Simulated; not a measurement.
The coordinates of a crystal:

```
Re F
1.0
     2.71267    0.00000    0.00000
    -1.35633    2.34924    0.00000
     0.00000    0.00000   17.26559
Re F
3 6
Cartesian
  0.0000 0.0000 0.0000
  1.3563 0.7831 5.7552
  0.0000 1.5662 11.5104
  0.0000 1.5662 15.6328
  0.0000 0.0000 13.1432
  0.0000 0.0000 4.1224
  1.3563 0.7831 1.6328
  1.3563 0.7831 9.8776
  0.0000 1.5662 7.3880
```

Q: Say what kind of structure these coordinates give.

A: The formula is ReF2. It is rhombohedral (trigonal R), space group R-3m (No. 166). Atoms per cell: 9 (3 Re, 6 F). Each Re atom is coordinated by six Re and six F (2.71 Å to Re, 2.26 Å to F). The coordination shell of F holds three Re in a trigonal pyramidal arrangement at 2.26 Å. The bonds build ReF2 layers parallel to (001).

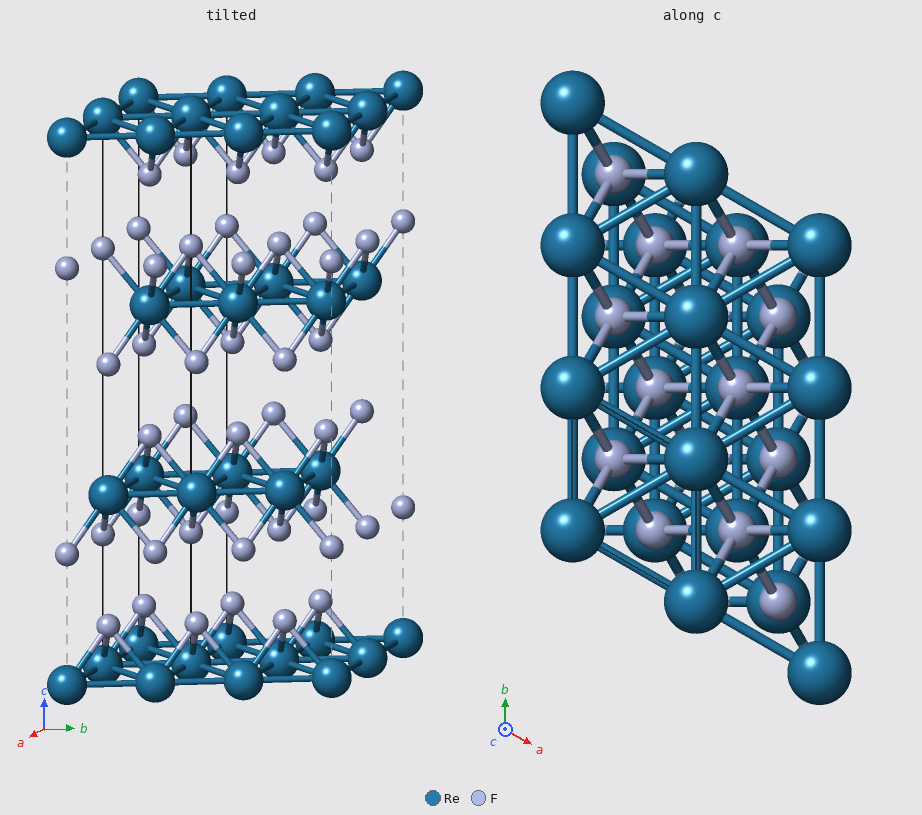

Shown here is a ball-and-stick view of the crystal, taken slightly off an axis and along the c axis. One conventional unit cell is drawn solid; the view covers 2×3×1 cells.

Starting structure: a structure as deposited in the Crystallography Open Database, with elements exchanged, so it need not be a known form of the compound. The geometry comes from a coarse first relaxation with DFT PBE+D3(BJ), scalar-relativistic, plane waves, PAW.

The PBE+D3(BJ) cell relaxation behind this (3 atoms in its input) took 3.3 min on one thread (processor not recorded). The program was a development build.
